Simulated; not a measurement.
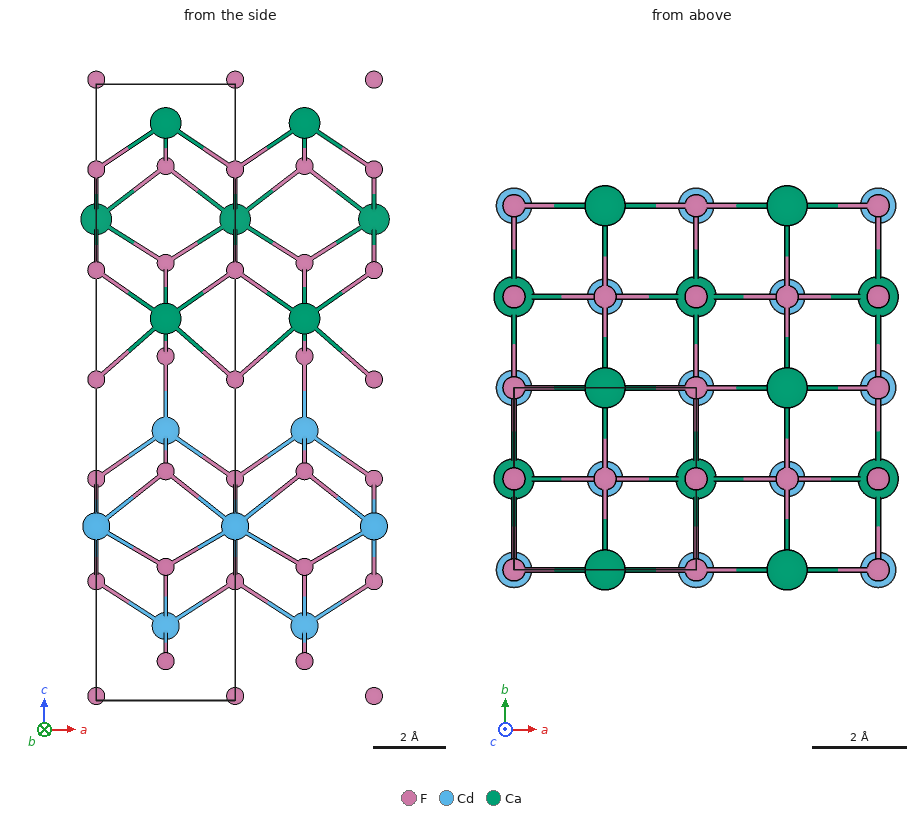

A ball-and-stick picture of a periodic stack of two materials, seen from the side and from above; the box is the simulation cell in a reduced setting, and 2×2 cells are drawn in the plane (a layer on the cell's face shows at both ends).

**Which materials form the stack, and in what orientation?**

CdF2 (1 0 0) (Fm-3m, 9 atoms) and CaF2 (1 0 0) (Fm-3m, 9 atoms).

**Give the in-plane cell and the period of the stack.**

The in-plane vectors are 3.88 and 3.88 Å long, those of CdF2, to which CaF2 is strained; the stack repeats after 17.2 Å.

The atoms and the stacking vector were relaxed with DFT PBE, scalar-relativistic, plane waves, PAW, the in-plane cell held. The two parents, named as they started, are listed structures, not always the stable forms, and thin layers can change their stacking on relaxation.

Time and hardware: the PBE cell relaxation behind this (18 atoms in its input) took 5.7 min of wall time on 4 threads of Intel Xeon at 2.7 GHz, with a peak memory of 1.2 GiB. The host was shared, so the time is rough. The program was a development build.
